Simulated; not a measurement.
# Ni2Pt3: from a guess to a relaxed structure, part 3 of 3

The task: take a trial cell of Ni2Pt3 to zero force and stress.

DFT PBE, scalar-relativistic, plane waves, PAW.

### Step 4. Full relaxation

The end of the coarse run is made exact in the group found at a tolerance of 0.06 Å and reduced to its primitive cell.

input.yaml reads:

```yaml
crystal:
  lattice:
    - [2.7266837708, 0.0, 0.0]
    - [-1.3633418854, 2.3613774136, 0.0]
    - [0.0, 0.0, 21.8923225609]
  atoms:
    - { symbol: Ni, position: [0.3333333333, 0.6666666667, 0.0429255186], spin: 0.94 }
    - { symbol: Ni, position: [0.3333333333, 0.6666666667, 0.4570744814], spin: 0.94 }
    - { symbol: Ni, position: [0.6666666667, 0.3333333333, 0.5429255186], spin: 0.94 }
    - { symbol: Ni, position: [0.6666666667, 0.3333333333, 0.9570744814], spin: 0.94 }
    - { symbol: Pt, position: [0.3333333333, 0.6666666667, 0.25], spin: 0.21 }
    - { symbol: Pt, position: [0.3333333333, 0.6666666667, 0.6392278744], spin: 0.21 }
    - { symbol: Pt, position: [0.3333333333, 0.6666666667, 0.8607721256], spin: 0.21 }
    - { symbol: Pt, position: [0.6666666667, 0.3333333333, 0.1392278744], spin: 0.21 }
    - { symbol: Pt, position: [0.6666666667, 0.3333333333, 0.3607721256], spin: 0.21 }
    - { symbol: Pt, position: [0.6666666667, 0.3333333333, 0.75], spin: 0.21 }
basis:
  ecutwfc: 420
kpoints:
  mp_grid: { grid: [18, 18, 2] }
hamiltonian:
  xc: pbe
scf:
  occupations: { method: gaussian, width: 0.1 }
output:
  forces: true
  stress: true
  eigenvalues: true
  populations: true
  write_density: true
  write_potential: true
  elf: true
  volumetric_format: npy
magnetization:
  spin_polarized: true
relax:
  adjacent_minimum: "off"
  f_tol: 0.01
  max_steps: 80
  cell: { stress_tol: 0.05 }
```

Started as:

```console
dft run input.yaml --threads 4 --pin off --max-ram 8192MiB --backend cpu --events-out ev --progress --plain --runs-dir out
```

Standard output:

```text
Warning: RAYON_NUM_THREADS=4 ignored (pool sized by the plan → 4); use --threads N
Engine: dft, x86_64-unknown-linux-gnu
Pseudopotentials: kind: paw
Pseudopotential: Ni, paw, valence charge 18, recommended cutoff 420 eV (normal), Ni.paw
Pseudopotential: Pt, paw, valence charge 18, recommended cutoff 420 eV (normal), Pt.paw
Functional definition: PBE
  parameter kappa = 0.804
  parameter beta = 0.06672455060314922
  exchange = pbe_x(kappa = kappa, mu = beta*pi^2/3)
  correlation = pbe_c(beta = beta)
Crystal: 10 atoms, lattice volume = 140.959 Å³
Basis set: ecut = 420 eV, 2767 PW (Γ), exchange–correlation on 40×40×300 points (8 copies of the dense FFT grid, shifted against one another)
Bands: 112, of which v1, the nominal top of the filled ones, is band 90 counted from 1 (89 counted from 0)
Symmetry: 24 space group operations
Space group: P63/mmc (ITA 194), of the structure as read, at distance tolerance 5.2e-5 Å
Magnetic group: BNS 194.263 (UNI 1493), of the structure as read, at distance tolerance 5.2e-5 Å
k-points: 74 of 648
Non-local potential: Ni, projectors of the file, l = 0: 3, l = 1: 2, l = 2: 3, l = 3: 1
Non-local potential: Pt, projectors of the file, l = 0: 3, l = 1: 2, l = 2: 2, l = 3: 1
PAW form: soft (Blöchl's): semilocal exchange-correlation on the pseudo side does not see the compensation charge
PAW one-centre angular grid: Ni, 590 points (default); XC on 64 Gauss nodes
PAW one-centre angular grid: Pt, 590 points (default); XC on 64 Gauss nodes
Initial density: superposition of atomic densities (chi_scale 0.1, normalization cell)
Starting moments: Σ|m| = 5.02 μB on 10 of 10 sites
Initial wavefunctions: pseudopotential atomic-orbital guess
Functional: x = pbe(κ = 0.804, μ = 0.2195149727645171), c = pbe(β = 0.06672455060314922)
SCF iter   1: F=—  HF=-98492.224479 eV  |F-HF|=—  |Δ(HF+E_count)|=         —  Δρ=4.52e-2 (↑4.23e-2 ↓4.52e-2)  dr2=3.61e1  dr2_m=5.37e-2  M=4.481 μB ∫|m|=4.645 μB  β_m=0.30  ethr=3.10e-3  ⟨swp⟩=5.1  Hψ=51033  notcnv=0  defer=614
Mixer restart at iter 1: flushing history
preconditioner: auto → Kerker (q_TF=auto, 2.842 Å⁻¹)  [metal: Δε(μ)=0.002 eV  Ē_g=9.009 eV  σ=0.100 eV  W_gap=0.01  n_scr=60 (ndim 8)  ℏωp=31.3 eV  f_vac=0.000  D(μ)=21.28/eV (n_scr^D=324)]
spin=Collinear: Kerker preconditioning applied to the charge; magnetization (m = ρ↑ − ρ↓) channel mixes plain (no charge-response kernel on spin).
SCF iter   2: F=—  HF=-98494.420779 eV  |F-HF|=—  |Δ(HF+E_count)|=    2.20e0  Δρ=3.82e-2 (↑3.14e-2 ↓3.82e-2)  dr2=3.14e1  dr2_m=4.66e-2  M=4.281 μB ∫|m|=4.487 μB  β_m=0.64  ethr=3.10e-3  ⟨swp⟩=2.0  Hψ=20053  notcnv=0  defer=1899
SCF iter   3: F=—  HF=-98496.644734 eV  |F-HF|=—  |Δ(HF+E_count)|=    2.22e0  Δρ=2.29e-2 (↑2.29e-2 ↓1.95e-2)  dr2=4.56e0  dr2_m=6.15e-3  M=3.970 μB ∫|m|=4.286 μB  β_m=0.65  ethr=3.10e-3  ⟨swp⟩=3.1  Hψ=30140  notcnv=0  defer=1900
SCF iter   4: F=—  HF=-98497.269779 eV  |F-HF|=—  |Δ(HF+E_count)|=   6.25e-1  Δρ=3.46e-2 (↑2.44e-2 ↓3.46e-2)  dr2=1.01e1  dr2_m=3.57e-2  M=3.807 μB ∫|m|=4.126 μB  β_m=0.48  ethr=2.53e-3  ⟨swp⟩=2.6  Hψ=32550  notcnv=0  defer=1874
SCF iter   5: F=—  HF=-98496.338031 eV  |F-HF|=—  |Δ(HF+E_count)|=   9.32e-1  Δρ=1.60e-2 (↑3.58e-3 ↓1.60e-2)  dr2=2.78e-1  dr2_m=7.22e-2  M=4.221 μB ∫|m|=4.515 μB  β_m=0.74  ethr=2.53e-3  ⟨swp⟩=2.0  Hψ=22323  notcnv=0  defer=1883
SCF iter   6: F=—  HF=-98496.536548 eV  |F-HF|=—  |Δ(HF+E_count)|=         —  Δρ=1.56e-2 (↑7.22e-3 ↓1.56e-2)  dr2=1.68e-1  dr2_m=1.61e-1  M=4.790 μB ∫|m|=5.136 μB  β_m=0.74  ethr=1.54e-4  ⟨swp⟩=2.1  Hψ=23645  notcnv=0  defer=1866
SCF iter   7: F=—  HF=-98496.542324 eV  |F-HF|=—  |Δ(HF+E_count)|=   5.78e-3  Δρ=2.23e-3 (↑2.23e-3 ↓1.23e-3)  dr2=3.39e-2  dr2_m=6.88e-4  M=4.726 μB ∫|m|=5.099 μB  β_m=0.79  ethr=9.35e-5  ⟨swp⟩=1.8  Hψ=20102  notcnv=0  defer=1867
SCF iter   8: F=—  HF=-98496.541951 eV  |F-HF|=—  |Δ(HF+E_count)|=   3.74e-4  Δρ=1.49e-3 (↑1.49e-3 ↓8.31e-4)  dr2=1.27e-2  dr2_m=2.22e-4  M=4.747 μB ∫|m|=5.132 μB  β_m=0.90  ethr=1.88e-5  ⟨swp⟩=1.0  Hψ=18640  notcnv=0  defer=1860
SCF iter   9: F=—  HF=-98496.541739 eV  |F-HF|=—  |Δ(HF+E_count)|=   2.12e-4  Δρ=5.36e-4 (↑5.36e-4 ↓5.35e-4)  dr2=4.58e-5  dr2_m=3.60e-4  M=4.780 μB ∫|m|=5.174 μB  β_m=0.95  ethr=7.05e-6  ⟨swp⟩=1.0  Hψ=16579  notcnv=0  defer=1860
SCF iter  10: F=—  HF=-98496.541750 eV  |F-HF|=—  |Δ(HF+E_count)|=   1.09e-5  Δρ=2.13e-4 (↑3.76e-5 ↓2.13e-4)  dr2=8.36e-5  dr2_m=1.86e-5  M=4.785 μB ∫|m|=5.181 μB  β_m=0.97  ethr=2.55e-8  ⟨swp⟩=2.0  Hψ=26679  notcnv=0  defer=1858
SCF iter  11: F=—  HF=-98496.541751 eV  |F-HF|=—  |Δ(HF+E_count)|=   6.78e-7  Δρ=9.38e-5 (↑1.03e-5 ↓9.38e-5)  dr2=2.00e-5  dr2_m=3.28e-6  M=4.784 μB ∫|m|=5.180 μB  β_m=0.99  ethr=2.55e-8  ⟨swp⟩=2.0  Hψ=19426  notcnv=0  defer=1858
SCF iter  12: F=—  HF=-98496.541751 eV  |F-HF|=—  |Δ(HF+E_count)|=   2.27e-7  Δρ=1.87e-5 (↑5.91e-6 ↓1.87e-5)  dr2=4.06e-7  dr2_m=1.31e-7  M=4.785 μB ∫|m|=5.181 μB  β_m=0.99  ethr=1.11e-8  ⟨swp⟩=1.0  Hψ=16582  notcnv=0  defer=1858
SCF iter  13: F=—  HF=-98496.541751 eV  |F-HF|=—  |Δ(HF+E_count)|=   1.26e-7  Δρ=6.55e-6 (↑6.55e-6 ↓5.83e-6)  dr2=2.62e-7  dr2_m=7.22e-9  M=4.785 μB ∫|m|=5.182 μB  β_m=1.00  ethr=2.26e-10  ⟨swp⟩=2.4  Hψ=25800  notcnv=0  defer=1858
SCF iter  14: F=—  HF=-98496.541751 eV  |F-HF|=—  |Δ(HF+E_count)|=   1.11e-8  Δρ=3.27e-6 (↑2.66e-6 ↓3.27e-6)  dr2=7.21e-8  dr2_m=9.21e-10  M=4.785 μB ∫|m|=5.182 μB  β_m=0.93  ethr=1.45e-10  ⟨swp⟩=1.1  Hψ=16601  notcnv=0  defer=1858
SCF iter  15: F=—  HF=-98496.541751 eV  |F-HF|=—  |Δ(HF+E_count)|=   1.31e-9  Δρ=2.82e-6 (↑1.56e-6 ↓2.82e-6)  dr2=3.22e-8  dr2_m=5.36e-10  M=4.785 μB ∫|m|=5.182 μB  β_m=0.72  ethr=4.00e-11  ⟨swp⟩=1.0  Hψ=16576  notcnv=0  defer=1858
SCF iter  16: F=-98496.541751 eV  HF=-98496.541751 eV  |F-HF|=1.54e-9  |Δ(HF+E_count)|=   2.33e-9  Δρ=5.39e-7 (↑2.24e-7 ↓5.39e-7)  dr2=1.67e-9  dr2_m=4.48e-11  M=4.785 μB ∫|m|=5.182 μB  ethr=1.79e-11  ⟨swp⟩=12.1  Hψ=114429  notcnv=0
SCF 1 converged in 16 iterations: F = -98496.541751 eV  dr2 = 1.67e-9
relax step   1: F+E_penalty+E_count = -98496.54175108 eV  Δ(F+E_penalty+E_count) = +0.000e0 eV  max|allowed force component| = 5.167e-2 eV/Å  Δτ_max = 0.0000 Å  P = +0.239 GPa  Ω = 140.959 Å³  (16 SCF iters, dr2 threshold 1.00e-7 eV, accepted)
[... 26 lines left out ...]
relax step   2: F+E_penalty+E_count = -98496.54057668 eV  Δ(F+E_penalty+E_count) = +1.174e-3 eV  max|allowed force component| = 1.049e-1 eV/Å  Δτ_max = 0.0206 Å  P = -0.937 GPa  Ω = 141.802 Å³  energy of the carried Pulay correction = -3.654e-4 eV  (13 SCF iters, dr2 threshold 1.00e-6 eV, rejected (line search))
[... 20 lines left out ...]
relax step   3: F+E_penalty+E_count = -98496.54519626 eV  Δ(F+E_penalty+E_count) = -3.445e-3 eV  max|allowed force component| = 1.868e-2 eV/Å  Δτ_max = 0.0079 Å  P = -0.009 GPa  Ω = 141.142 Å³  energy of the carried Pulay correction = -7.977e-5 eV  (15 SCF iters, accepted)
[... 15 lines left out ...]
relax step   4: F+E_penalty+E_count = -98496.54544463 eV  Δ(F+E_penalty+E_count) = -2.484e-4 eV  max|allowed force component| = 1.568e-3 eV/Å  Δτ_max = 0.0017 Å  P = -0.046 GPa  Ω = 141.175 Å³  energy of the carried Pulay correction = -9.379e-5 eV  (10 SCF iters, dr2 threshold 1.14e-7 eV, accepted)
[... 14 lines left out ...]
relax step   5: F+E_penalty+E_count = -98496.54546514 eV  Δ(F+E_penalty+E_count) = -2.050e-5 eV  max|allowed force component| = 1.166e-3 eV/Å  Δτ_max = 0.0001 Å  P = +0.003 GPa  Ω = 141.146 Å³  energy of the carried Pulay correction = -8.143e-5 eV  (9 SCF iters, dr2 threshold 9.38e-9 eV, accepted)
[... 14 lines left out ...]
relax step   6: F+E_penalty+E_count = -98496.54552096 eV  Δ(F+E_penalty+E_count) = -5.583e-5 eV  max|allowed force component| = 1.174e-3 eV/Å  Δτ_max = 0.0000 Å  P = +0.002 GPa  Ω = 141.146 Å³  stress off target by 6.07e-3 GPa  SCF on the basis re-selected at this cell (its energy is not comparable with the rows above)  (9 SCF iters)
basis re-selected at this cell: Δ(F+E_penalty+E_count) = -5.583e-5 eV, ΔP = -0.000 GPa vs the last step (what re-selecting the basis moved, of the pressure what is left beyond the Pulay correction that the steps carried, after the strain that the cell walked since its last selection, with what the two solves' SCF thresholds leave and, on support functions, any second-order correction that the steps lacked; it is no measure of the basis error at this ecutwfc). This SCF's stress stands 6.07e-3 GPa from its target on what of the cell is left free (relax.cell.stress_tol is 5.00e-2 GPa) and its largest allowed force component is 1.17e-3 eV/Å (relax.f_tol is 1.00e-2 eV/Å): within both
an SCF from ferrimagnetic starting moments (0.94, -0.94, -0.94, 0.94, 0.21, 0.21, 0.21, 0.21, 0.21, 0.21 Bohr magnetons, atom by atom) was not made, so that it is not known whether that order lies lower: the deck asks for what bars it, or types moments that do (magnetization.spin_polarized, in the input reference, names some of the keys), or the run goes by scf.lower_state_search: light, the default, which as a rule tries one only behind a close that has lost an order of both signs, or on which an open d or half-filled 4f shell of a PAW file has lost a moment that was set nearer to Hund's than to what is left; or, under a Hubbard U, one that names an f shell that the input leaves bare beside given moments, or a larger moment for a shell of low spin that is given one. standard, with a start from the atoms, tries one behind each close (in a relaxation, ahead of its steps or at their end). To set out from that order, type those moments (crystal.atoms[].spin; where shells were raised to Hund's moment, beside crystal.symmetry.detect: false) under scf.lower_state_search: light. The bands of the close that named these starting moments, or of the one ahead of a search that led to it (under cold or Methfessel-Paxton smearing those of the Gaussian ahead of it) read a cost of +16.87 meV for the turn to them, carried on from a small turn (+16.87 by the pairs of d shells alone)
SCF converged after 9 iterations
Magnetization: 4.7050 μB (92.3525 up, 87.6475 down)
Absolute magnetization: 5.1014 μB (∫|ρ↑−ρ↓|, with the PAW one-centre terms)
Spin contamination: 0.0969 ħ² per cell (⟨S²⟩ above its minimum at these occupations)
Per-site moments (μB) at R_I (Å): [(0.8707125471297944, 1.009367870951747), (0.8707125471297943, 1.0093678709517466), (0.8707125471297945, 1.0093678709517466), (0.8707125471297946, 1.009367870951747), (0.19773628220888398, 1.1225922816570622), (0.24495856544943548, 1.0877833277588824), (0.24495856544943548, 1.0877833277588842), (0.24495856544943545, 1.087783327758884), (0.2449585654494352, 1.0877833277588838), (0.197736282208884, 1.1225922816570622)]
Free energy (F): -98496.545521 eV
Harris-Foulkes:  -98496.545521 eV  (|F-HF|=4.37e-11)
Internal energy: -98496.440801 eV  (E = F + TS)
E sigma→0 (E₀):  -98496.493161 eV
Entropy (-TS):   -0.104720 eV (-10.472 meV/atom)
Fermi energy:    20.347622 eV
--- Per-component energies (eV) ---
  E_band       = -2059.422470
  E_kinetic    = 4948.370609
  E_local      = -25043.682189  (includes V_loc(G=0)·N_el)
  E_nonlocal   = 3749.297035
  E_hartree    = 10190.024202
  E_xc         = -1906.874431
  E_vxc        = -2250.337916  (∫ρ·V_xc dr)
  E_paw        = -63249.063477  (= ΣΔE_a)
  E_vpaw       = -3843.122304  (= ΣTr[D̂ρ^β])
  E_aug_tail   = 0.003380  (compensation charges beyond the density's cutoff)
  E_ewald      = -27184.515929
  E_smearing   = -0.104720  (= −TS)
  E_closure    = -0.000000  (closes the sum)
  Σ components = -98496.545521   (vs F -98496.545521, Δ=0.00e0)
--- Forces (eV/Å), atoms counted from 1 ---
  atom   1  Ni    -0.00000000     0.00000000    -0.00010960
  atom   2  Ni     0.00000000     0.00000000     0.00010960
  atom   3  Ni    -0.00000000    -0.00000000    -0.00010960
  atom   4  Ni    -0.00000000    -0.00000000     0.00010960
  atom   5  Pt    -0.00000000     0.00000000     0.00000000
  atom   6  Pt     0.00000000     0.00000000     0.00117404
  atom   7  Pt    -0.00000000     0.00000000    -0.00117404
  atom   8  Pt    -0.00000000    -0.00000000     0.00117404
  atom   9  Pt    -0.00000000    -0.00000000    -0.00117404
  atom  10  Pt     0.00000000    -0.00000000    -0.00000000
  max |Σ_I F_I| component: 6.48e-17 eV/Å
--- Stress (GPa, compression-positive) ---
        0.006068       0.000000       0.000000
        0.000000       0.006068       0.000000
        0.000000       0.000000      -0.005638
  P = ⅓ Tr σ = 0.0022 GPa (0.022 kbar)
--- Band table (eV; the first three rows and the last of 148) ---
  k-point 0 ↑: bands = ["-83.3331", "-83.3331", "-83.3124", "-83.3124", "-78.1844", "-78.1844", "-78.1843", "-78.1843", "-77.9829", "-77.9829", "-43.9137", "-43.9137", "-43.8038", "-43.8038", "-43.6106", "-43.6106", "-43.6106", "-43.6106", "-43.5836", "-43.5836", "-43.5836", "-43.5836", "-32.3789", "-32.3789", "-32.3409", "-32.3409", "-32.2487", "-32.2487", "-32.2487", "-32.2487", "-32.2480", "-32.2480", "-32.2480", "-32.2480", "-32.0750", "-32.0750", "-32.0750", "-32.0750", "-32.0503", "-32.0503", "10.6916", "10.8231", "11.3814", "11.7311", "12.4967", "12.7344", "13.4386", "13.4748", "14.9650", "15.0680", "16.0234", "16.2002", "16.6778", "16.6778", "16.6806", "16.6806", "16.6955", "16.7010", "16.7010", "16.7101", "16.7101", "16.9648", "16.9648", "16.9730", "16.9730", "17.0136", "17.6432", "17.8495", "17.8495", "17.8902", "17.8902", "18.0880", "18.0880", "18.0971", "18.0971", "18.1984", "18.2902", "18.2902", "18.3368", "18.4082", "18.4082", "18.5630", "18.8632", "18.8632", "19.1067", "19.1067", "19.1842", "19.1842", "19.2375", "19.3315", "19.3315", "19.5736", "19.5736", "19.6201", "19.6201", "19.9115", "19.9115", "19.9464", "19.9464", "20.3291", "25.7621", "27.4028", "28.4520", "31.3891", "31.9497", "34.0913", "35.1109", "35.6433", "35.7205", "36.0330", "36.3756", "36.6064"]
[... 3 lines left out ...]
--- Relaxed structure (5 steps of the walk, 4 accepted, 1 SCFs on fresh bases) ---
  F+E_penalty+E_count = -98496.54552096 eV   max|allowed force component| = 1.174e-3 eV/Å   (the final SCF, on the basis selected at the relaxed cell)
  cell:  # Å, volume = 141.1462 Å³
    - [2.721435834320151, 5.247042682066771e-33, 0.0]
    - [-1.3607179171600754, 2.3568325672905495, 1.3981760792034022e-33]
    - [0.0, 1.2962486024711037e-32, 22.006056142622775]
  atoms:
    - { symbol: Ni, position: [0.33333333333333326, 0.6666666666666665, 0.0426213746018236] }
    - { symbol: Ni, position: [0.33333333333333326, 0.6666666666666665, 0.45737862539817636] }
    - { symbol: Ni, position: [0.6666666666666666, 0.33333333333333326, 0.5426213746018236] }
    - { symbol: Ni, position: [0.6666666666666666, 0.33333333333333326, 0.9573786253981762] }
    - { symbol: Pt, position: [0.33333333333333326, 0.6666666666666665, 0.24999999999999997] }
    - { symbol: Pt, position: [0.33333333333333326, 0.6666666666666665, 0.6388608875977408] }
    - { symbol: Pt, position: [0.33333333333333326, 0.6666666666666665, 0.8611391124022588] }
    - { symbol: Pt, position: [0.6666666666666666, 0.33333333333333326, 0.13886088759774107] }
    - { symbol: Pt, position: [0.6666666666666666, 0.33333333333333326, 0.3611391124022589] }
    - { symbol: Pt, position: [0.6666666666666666, 0.33333333333333326, 0.7499999999999999] }
--- Löwdin populations: 10 sites ---
  site symbol       q [e]    m [muB]
     0     Ni     17.6819     0.8535
     1     Ni     17.6819     0.8535
     2     Ni     17.6819     0.8535
     3     Ni     17.6819     0.8535
     4     Pt     17.9035     0.1998
     5     Pt     17.9355     0.2596
     6     Pt     17.9355     0.2596
     7     Pt     17.9355     0.2596
     8     Pt     17.9355     0.2596
     9     Pt     17.9035     0.1998
  spilling = 0.009572 (of n_electrons = 180.000000)
```

It took 10 min on 4 threads of Intel Xeon at 2.50GHz (Skylake/Cascade Lake), shared host; peak memory 1.9 GiB.

Step by step:

```csv
step,E - E(step 1) (eV/cell),largest force component (eV/Å),pressure (GPa),volume (Å³)
1,0.0000,0.0517,0.24,140.96
2,0.0012,0.1049,-0.94,141.80
3,-0.0034,0.0187,-0.01,141.14
4,-0.0037,0.0016,-0.05,141.17
5,-0.0037,0.0012,0.00,141.15
6,-0.0038,0.0012,0.00,141.15
```

Step 1 is the start. Step 6 repeats the geometry before it on a plane-wave basis chosen anew for that cell, so its energy need not be comparable with the rows above. Step 2 was tried and not accepted.

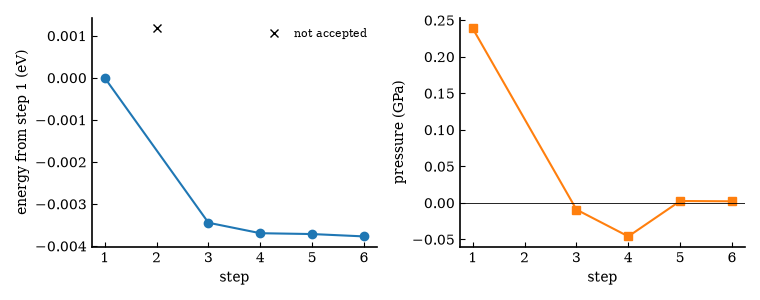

Energy and pressure along the relaxation.

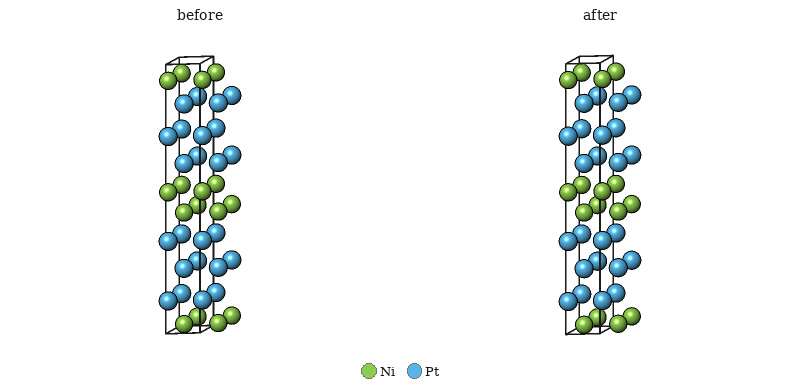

Before and after, at one scale.

|  | before | after | change |
| --- | --- | --- | --- |
| a (Å) | 2.727 | 2.721 | -0.2 % |
| b (Å) | 2.727 | 2.721 | -0.2 % |
| c (Å) | 21.892 | 22.006 | +0.5 % |
| volume (Å³/atom) | 14.10 | 14.11 | +0.1 % |
| shortest distance (Å) | 2.452 | 2.447 | -0.2 % |
| space group (0.01 Å) | P6_3/mmc | P6_3/mmc | same |

The run keeps the 24 symmetry operations of the start, so it could not have lowered the symmetry.

By site:

```csv
atom,moment in the atom's sphere (μB),Löwdin electrons
Ni1,0.87,17.68
Ni2,0.87,17.68
Ni3,0.87,17.68
Ni4,0.87,17.68
Pt5,0.20,17.90
Pt6,0.24,17.94
Pt7,0.24,17.94
Pt8,0.24,17.94
Pt9,0.24,17.94
Pt10,0.20,17.90
```

The Löwdin counts miss 1.72 of the 180 electrons, which the atomic orbitals do not span, so they are no charges.

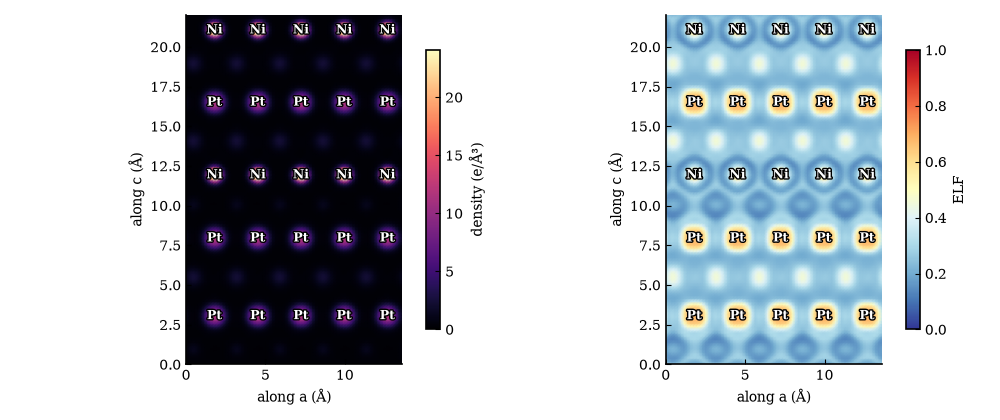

Density (left) and ELF (right) in a lattice plane of the grid's cell (edges 2.72 and 22.01 Å, at 0.333 of the third edge), which holds Ni and Pt. Only atoms in the plane are labelled; the density scale stops at 24.07 e/Å³. Both are smooth fields of the valence electrons: close to the nuclei they are not physical.

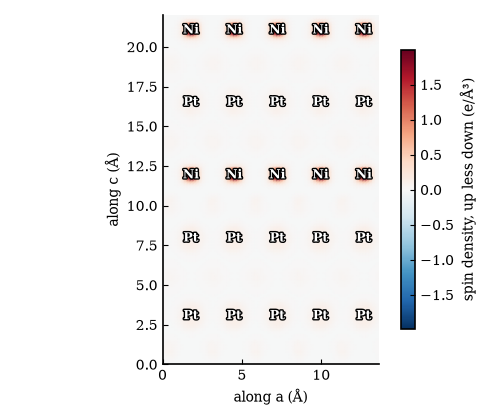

Spin density in a lattice plane of the grid's cell (edges 2.72 and 22.01 Å, at 0.333 of the third edge), which holds Ni and Pt.

### Step 5. Outcome

This closing draws on all 3 parts. Changes of volume or cell count from the first structure of part 1.

```
                              quantity                                                                        value
symmetry at the end (tolerance 0.05 Å)                                               space group P6_3/mmc (No. 194)
                     conventional cell  a = 2.721 Å, b = 2.721 Å, c = 22.006 Å, α = 90.00°, β = 90.00°, γ = 120.00°
                                volume                                                                14.11 Å³/atom
              energy over the elements                                                                +0.05 eV/atom
                       gap on the mesh                                                                 none (metal)
                          total moment                                                                 4.71 μB/cell
```

In words: The space group P6_3/mmc (No. 194) is kept, and the volume per atom grows by 3.2 % from the first guess. The formation energy of this structure is too near zero to say whether it is bound against the elements. No finished test with a distortion of lower symmetry is shown, so the end may be a saddle point. The runs treat Pt without spin-orbit coupling. Other magnetic orders were not searched.
